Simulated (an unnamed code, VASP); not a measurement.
**Cross-check of KZnF3 between VASP and the unnamed code**

Wanted: the spread between two codes on one cell, functional and k mesh.

Method: plane waves, with VASP 6.6.1 beside it; relaxation of cell and atoms at LDA and relaxation of cell and atoms at r2SCAN, in the unnamed code.

## (1) The structure

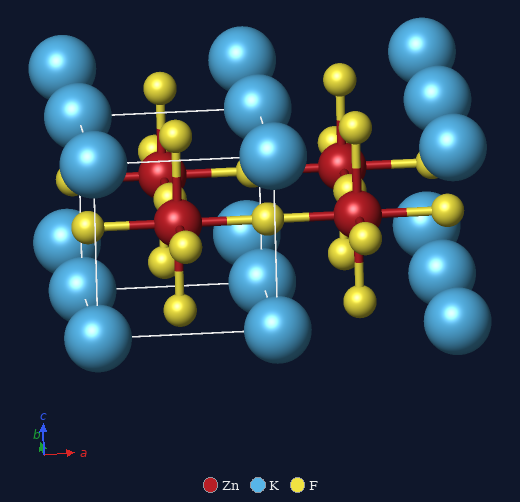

The cell as given, slightly off an axis (zinc red, potassium blue, fluorine yellow). 2×2×1 cells are drawn. Some periodic images of atoms are drawn too.

As a file:

```xyz
5
Lattice="3.9815 0.0000 0.0000 0.0000 3.9815 0.0000 0.0000 0.0000 3.9815" Properties=species:S:1:pos:R:3 pbc="T T T"
Zn    1.9907    1.9907    1.9907
K     0.0000    0.0000    0.0000
F     1.9907    0.0000    1.9907
F     0.0000    1.9907    1.9907
F     1.9907    1.9907    0.0000
```

## (2) VASP: relaxation of cell and atoms, LDA

The relaxed volume is the usual yardstick between codes: its relative difference is about their pressure difference at one cell divided by the bulk modulus.

Lines of VASP's logs that name or quote its potential files are left out.

INCAR

```
SYSTEM = KZnF3
PREC = Accurate
ENCUT = 560
EDIFF = 1E-07
NELM = 100
ISMEAR = 0
SIGMA = 0.03
LREAL = .FALSE.
ALGO = Normal
GGA = CA
NBANDS = 27
LORBIT = 11
LWAVE = .FALSE.
LCHARG = .FALSE.
KPAR = 8
IBRION = 2
NSW = 50
ISIF = 3
EDIFFG = -0.002
```

POSCAR

```
KZnF3
1.0
    3.9814657950      0.0000000000      0.0000000000
    0.0000000000      3.9814657950      0.0000000000
    0.0000000000      0.0000000000      3.9814657950
Zn K F
1 1 3
Direct
    0.5000000000      0.5000000000      0.5000000000
    0.0000000000      0.0000000000      0.0000000000
    0.5000000000      0.0000000000      0.5000000000
    0.0000000000      0.5000000000      0.5000000000
    0.5000000000      0.5000000000      0.0000000000
```

KPOINTS

```
Automatic mesh
0
Gamma
6 6 6
0 0 0
```

PAW data sets: Zn, K_sv and F (LDA family, release 64).

Launch:

```sh
mpirun -np 8 vasp_std
```

Numbers of over 12 decimals in the logs are rounded to 6 here.

Output:

```text
[banner, memory and clock lines left out]
running    8 mpi-ranks, on    1 nodes
 distrk:  each k-point on    1 cores,    8 groups
 distr:  one band on    1 cores,    1 groups

 POSCAR found type information on POSCAR ZnK F
 POSCAR found :  3 types and       5 ions
|                                                                             |
|           W    W    AA    RRRRR   N    N  II  N    N   GGGG   !!!           |
|           W    W   A  A   R    R  NN   N  II  NN   N  G    G  !!!           |
|           W    W  A    A  R    R  N N  N  II  N N  N  G       !!!           |
|           W WW W  AAAAAA  RRRRR   N  N N  II  N  N N  G  GGG   !            |
|           WW  WW  A    A  R   R   N   NN  II  N   NN  G    G                |
|           W    W  A    A  R    R  N    N  II  N    N   GGGG   !!!           |
|                                                                             |
|     For optimal performance we recommend to set                             |
|       NCORE = 2 up to number-of-cores-per-socket                            |
|     NCORE specifies how many cores store one orbital (NPAR=cpu/NCORE).      |
|     This setting can greatly improve the performance of VASP for DFT.       |
|     The default, NCORE=1 might be grossly inefficient on modern             |
|     multi-core architectures or massively parallel machines. Do your        |
|     Unfortunately you need to use the default for GW and RPA                |
|     calculations (for HF NCORE is supported but not extensively tested      |
|     yet).                                                                   |
|                                                                             |

 LDA part: xc-table for (Slater(with rela. corr.)+CA(PZ))
 , standard interpolation
 POSCAR, INCAR and KPOINTS ok, starting setup
 FFT: planning ... GRIDC
 FFT: planning ... GRID_SOFT
 FFT: planning ... GRID
 WAVECAR not read
 entering main loop
       N       E                     dE             d eps       ncg     rms          rms(c)
DAV:   1     0.477999595658E+03    0.47800E+03   -0.23529E+04  1080   0.202E+03
DAV:   2     0.166492867460E+02   -0.46135E+03   -0.44536E+03  1216   0.509E+02
DAV:   3    -0.240592163354E+02   -0.40709E+02   -0.40451E+02  1318   0.157E+02
DAV:   4    -0.251122970798E+02   -0.10531E+01   -0.10502E+01  1712   0.235E+01
DAV:   5    -0.251273637828E+02   -0.15067E-01   -0.15052E-01  1426   0.223E+00    0.120E+01
DAV:   6    -0.231297562198E+02    0.19976E+01   -0.63322E+00  1613   0.368E+01    0.787E+00
DAV:   7    -0.231530970060E+02   -0.23341E-01   -0.12647E+00  1196   0.745E+00    0.496E+00
DAV:   8    -0.231443826585E+02    0.87143E-02   -0.50155E-01  1533   0.133E+01    0.159E+00
DAV:   9    -0.231128873874E+02    0.31495E-01   -0.74925E-02  1618   0.766E+00    0.649E-01
DAV:  10    -0.231079566064E+02    0.49308E-02   -0.68567E-02  1599   0.613E+00    0.207E-01
DAV:  11    -0.231081153916E+02   -0.15879E-03   -0.93674E-03  1199   0.885E-01    0.122E-01
DAV:  12    -0.231080923746E+02    0.23017E-04   -0.56134E-04  1402   0.232E-01    0.904E-02
DAV:  13    -0.231079557562E+02    0.13662E-03   -0.56590E-04  1615   0.804E-01    0.140E-02
DAV:  14    -0.231079652429E+02   -0.94867E-05   -0.14234E-04  1205   0.893E-02    0.120E-02
DAV:  15    -0.231079633837E+02    0.18591E-05   -0.93931E-06  1573   0.760E-02    0.609E-03
DAV:  16    -0.231079631232E+02    0.26051E-06   -0.19958E-06  1248   0.145E-02    0.303E-03
DAV:  17    -0.231079630430E+02    0.80213E-07   -0.12211E-07   790   0.920E-03
   1 F= -.23107963E+02 E0= -.23107963E+02  d E =-.231080E+02
[...]
2 F= -.23107958E+02 E0= -.23107958E+02  d E =0.471369E-05
[...]
3 F= -.23107962E+02 E0= -.23107962E+02  d E =0.122602E-05
 curvature:  -0.23 expect dE=-0.970E-06 dE for cont linesearch -0.970E-06
 ZBRENT: interpolating
 opt :   0.2578  next Energy=   -23.107962 (dE= 0.678E-06)
 bond charge predicted
       N       E                     dE             d eps       ncg     rms          rms(c)
DAV:   1    -0.231079660530E+02   -0.42035E-05   -0.64391E-05  1242   0.101E-01    0.144E-02
DAV:   2    -0.231079628465E+02    0.32066E-05   -0.12798E-05  1232   0.372E-02    0.403E-03
DAV:   3    -0.231079625788E+02    0.26762E-06   -0.39971E-07  1284   0.175E-02    0.245E-03
DAV:   4    -0.231079625198E+02    0.59063E-07   -0.20096E-07  1239   0.527E-03
   4 F= -.23107963E+02 E0= -.23107963E+02  d E =0.523240E-06
 curvature:  -0.13 expect dE=-0.363E-07 dE for cont linesearch -0.363E-07
 trial: gam= 0.00000 g(F)=  0.189E-65 g(S)=  0.282E-06 ort =-0.142E-05 (trialstep = 0.852E+00)
 search vector abs. value=  0.282E-06
 reached required accuracy - stopping structural energy minimisation
```

From OUTCAR (step 2):

```text
ion  position               nearest neighbor table
   1  0.500  0.500  0.500-   3 1.99   4 1.99   5 1.99   5 1.99   3 1.99   4 1.99
   2  0.000  0.000  0.000-   3 2.82   4 2.82   5 2.82   3 2.82   4 2.82   4 2.82   5 2.82   4 2.82
                             3 2.82   5 2.82   3 2.82   5 2.82
   3  0.500  0.000  0.500-   1 1.99   1 1.99   2 2.82   2 2.82   2 2.82   2 2.82
   4  0.000  0.500  0.500-   1 1.99   1 1.99   2 2.82   2 2.82   2 2.82   2 2.82
   5  0.500  0.500  0.000-   1 1.99   1 1.99   2 2.82   2 2.82   2 2.82   2 2.82

  LATTYP: Found a simple cubic cell.
 ALAT       =     3.9814657950

 Subroutine GETGRP returns: Found 48 space group operations
 (whereof 48 operations were pure point group operations)

The static configuration has the point symmetry O_h .

 Found     20 irreducible k-points:

   k-points           NKPTS =     20   k-points in BZ     NKDIM =     20   number of bands    NBANDS=     27

   dimension x,y,z NGX =    32 NGY =   32 NGZ =   32
   dimension x,y,z NGXF=    64 NGYF=   64 NGZF=   64

   ENCUT  =  560.0 eV  41.16 Ry    6.42 a.u.   7.68  7.68  7.68*2*pi/ulx,y,z

   NELECT =      42.0000    total number of electrons

 k-points in reciprocal lattice and weights: Automatic mesh
   0.00000000  0.00000000  0.00000000       0.005
   0.16666667  0.00000000  0.00000000       0.028
   0.33333333  0.00000000  0.00000000       0.028
   0.50000000  0.00000000  0.00000000       0.014
   0.16666667  0.16666667  0.00000000       0.056
   0.33333333  0.16666667  0.00000000       0.111
   0.50000000  0.16666667  0.00000000       0.056
   0.33333333  0.33333333  0.00000000       0.056
   0.50000000  0.33333333  0.00000000       0.056
[...]
0.50000000  0.50000000  0.33333333       0.028
   0.50000000  0.50000000  0.50000000       0.005

 average (electrostatic) potential at core
       1 -37.6566       2 -34.2788       3 -77.9920       4 -77.9920       5 -77.9920

 E-fermi :  -0.4207

 k-point     1 :       0.0000    0.0000    0.0000
  band No.  band energies     occupation
    ...
     17      -3.0111      2.00000
     18      -3.0111      2.00000
     19      -2.7580      2.00000
     20      -2.7580      2.00000
     21      -2.7580      2.00000
     22       3.0773      0.00000
     23       7.5841      0.00000
     24       7.5841      0.00000
     25       8.5281      0.00000
     26      10.1273      0.00000
    ...

 k-point     2 :       0.1667    0.0000    0.0000
  band No.  band energies     occupation
    ...
     17      -2.9622      2.00000
     18      -2.9622      2.00000
     19      -2.7260      2.00000
     20      -2.7260      2.00000
     21      -2.6996      2.00000
     22       3.6407      0.00000
     23       7.8336      0.00000
     24       7.8366      0.00000
     25       8.8174      0.00000
     26      10.1681      0.00000
    ...

 k-point     3 :       0.3333    0.0000    0.0000
  band No.  band energies     occupation
    ...
     17      -2.9562      2.00000
     18      -2.9562      2.00000
     19      -2.6041      2.00000
     20      -2.6041      2.00000
     21      -2.4411      2.00000
     22       4.9739      0.00000
     23       7.8964      0.00000
     24       8.3612      0.00000
     25       9.9120      0.00000
     26      10.2371      0.00000
    ...

  Total       -0.0031190     -0.0031190     -0.0031190      0.0000000      0.0000000      0.0000000
  in kB       -0.0791677     -0.0791677     -0.0791677      0.0000000      0.0000000      0.0000000
  external PRESSURE =      -0.0791677 kB  Pullay stress =       0.0000000 kB

  energy-cutoff  :      560.00
  volume of cell :       63.12
      direct lattice vectors                 reciprocal lattice vectors
     3.981621781 -0.000000000 -0.000000000     0.251153941  0.000000000 -0.000000000
    -0.000000000  3.981621781 -0.000000000     0.000000000  0.251153941 -0.000000000
     0.000000000  0.000000000  3.981621781     0.000000000  0.000000000  0.251153941

 POSITION                                       TOTAL-FORCE (eV/Angst)
 -----------------------------------------------------------------------------------
      1.99081      1.99081      1.99081         0.000000      0.000000      0.000000
      0.00000      0.00000      0.00000        -0.000000     -0.000000      0.000000
      1.99081     -0.00000      1.99081        -0.000000      0.000000      0.000000
      0.00000      1.99081      1.99081         0.000000      0.000000      0.000000
      1.99081      1.99081     -0.00000        -0.000000     -0.000000      0.000000
 -----------------------------------------------------------------------------------
    total drift:                                0.000000     -0.000000     -0.000000

  FREE ENERGIE OF THE ION-ELECTRON SYSTEM (eV)
  ---------------------------------------------------
  free  energy   TOTEN  =       -23.1079625198 eV

  energy  without entropy=      -23.1079625198  energy(sigma->0) =      -23.10796252

 reached required accuracy - stopping structural energy minimisation

 total charge
# of ion       s       p       d       tot
------------------------------------------
    1        0.369   0.427   9.979  10.775
    2        1.953   5.569   0.028   7.550
    3        1.722   4.351   0.000   6.073
    4        1.722   4.351   0.000   6.073
    5        1.722   4.351   0.000   6.073
--------------------------------------------------
tot          7.488  19.049  10.007  36.544

[... 3 further parts left out ...]
```

CONTCAR:

```
KZnF3
   1.00000000000000
     3.9816217813373647   -0.0000000000000000   -0.0000000000000000
    -0.0000000000000000    3.9816217813373647   -0.0000000000000000
     0.0000000000000000    0.0000000000000000    3.9816217813373647
  Zn              K               F
     1     1     3
Direct
     0.5000000000000000    0.5000000000000000    0.5000000000000000
     0.0000000000000000    0.0000000000000000    0.0000000000000000
     0.5000000000000000    0.0000000000000000    0.5000000000000000
     0.0000000000000000    0.5000000000000000    0.5000000000000000
     0.5000000000000000    0.5000000000000000    0.0000000000000000
```

[end of part 1 of 2]

[Lines on the potential files, build, host, timing and source positions are cut from VASP's logs without a mark.]

[Logs are printed without paths, hosts, clocks, repeated set-up lines and the standing remarks that a program may print on its own settings, such as how far it seeks lower states.]

[Hosts, paths, dates, database ids (printed as entryN), source tags and the programs' standing remarks are cut or masked in the printed files.]
